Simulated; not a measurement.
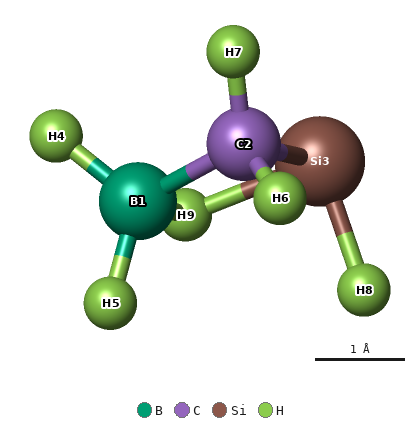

The structure (ball-and-stick view, seen at a tilt; atoms are numbered from 1 in the order of the input). Bond lengths as drawn: B–C 1.60 Å, B–H 1.21 to 1.40 Å, C–H 1.09 Å, C–Si 1.92 Å and H–Si 1.54 to 1.68 Å.

**Single-point calculation, with input and output: CH6BSi (charge −1)**

CH6BSi, charge −1, computed with RKS B3LYP-D4/def2-TZVPPD.

The geometry is a minimum found at another level. The geometry comes from this level: PBE0-D4/def2-TZVPD.

The input:
```yaml
crystal:
  periodic: [false, false, false]
  atoms:
    - {symbol: B, position_ang: [-0.407800, 0.188048, -0.753591]}
    - {symbol: C, position_ang: [0.736400, -0.634025, 0.005788]}
    - {symbol: Si, position_ang: [-0.423402, -0.209418, 1.471889]}
    - {symbol: H, position_ang: [-1.179149, -0.446647, -1.449950]}
    - {symbol: H, position_ang: [-0.123784, 1.294970, -1.164137]}
    - {symbol: H, position_ang: [1.721725, -0.171097, 0.040230]}
    - {symbol: H, position_ang: [0.809947, -1.700184, -0.207835]}
    - {symbol: H, position_ang: [0.191791, 1.163136, 1.807778]}
    - {symbol: H, position_ang: [-1.325728, 0.515227, 0.249828]}
basis:
  gaussian: {orbitals: "def2-TZVPPD.json"}
total_charge: -1
hamiltonian: {xc: {name: B3LYP}, dispersion: d4}
```

Machine: 2 threads of Intel Xeon, 180 GiB of memory available, shared host.

Command:
```bash
dft run in.yaml --threads 2 --pin off --events-out ev --progress --plain --max-ram 4352MiB
```

The program's output:
```
Functional definition: B3LYP
  name "B3LYP"
  cite "Stephens, Devlin, Chabalowski & Frisch, J. Phys. Chem. 98, 11623 (1994) doi:10.1021/j100096a001"
  cite "Becke, Phys. Rev. A 38, 3098 (1988) doi:10.1103/PhysRevA.38.3098"
  cite "Lee, Yang & Parr, Phys. Rev. B 37, 785 (1988) doi:10.1103/PhysRevB.37.785"
  cite "Vosko, Wilk & Nusair, Can. J. Phys. 58, 1200 (1980) doi:10.1139/p80-159"
  parameter a0 = 0.2
  parameter ax = 0.72
  parameter ac = 0.81
  exchange = (1 - a0 - ax)*slater_x + ax*b88_x + a0*exact_x
  correlation = (1 - ac)*vwn_rpa_c + ac*lyp_c
1008 factors; their error is unknown
mean field evaluation 1: about -9686.7514 eV, gradient 3.8e1 eV
mean field evaluation 2: about -9679.7627 eV, gradient 6.0e1 eV
mean field evaluation 4: about -9690.6059 eV, gradient 1.8e0 eV
mean field evaluation 8: about -9690.6178 eV, gradient 3.7e-2 eV
mean field evaluation 16: about -9690.6182 eV, gradient 4.6e-5 eV
mean field -9690.61824920 eV, -356.1236521213 hartree, gradient 4.6e-5 eV, S^2 0.000000; 0 other end points of the search recorded, 0 dependent functions left out
reference -9690.61853511 eV, -356.1236626282 hartree; 16, 16 occupied and 208, 208 virtual orbitals, 1008 factors
Total energy: -9690.94531938 eV, -356.1356717285 hartree
```

Summary:

```json
{"quantity": "outcome", "value": "converged"}
{"quantity": "total energy", "value": "−9690.9453 eV"}
{"quantity": "mean-field energy", "value": "−9690.6185 eV"}
{"quantity": "dispersion energy", "value": "−0.3268 eV"}
{"quantity": "SCF solution under orbital rotations", "value": "stable"}
{"quantity": "wall time", "value": "4.6 s (CPU time 7.3 s)"}
{"quantity": "peak memory", "value": "0.48 GiB"}
```
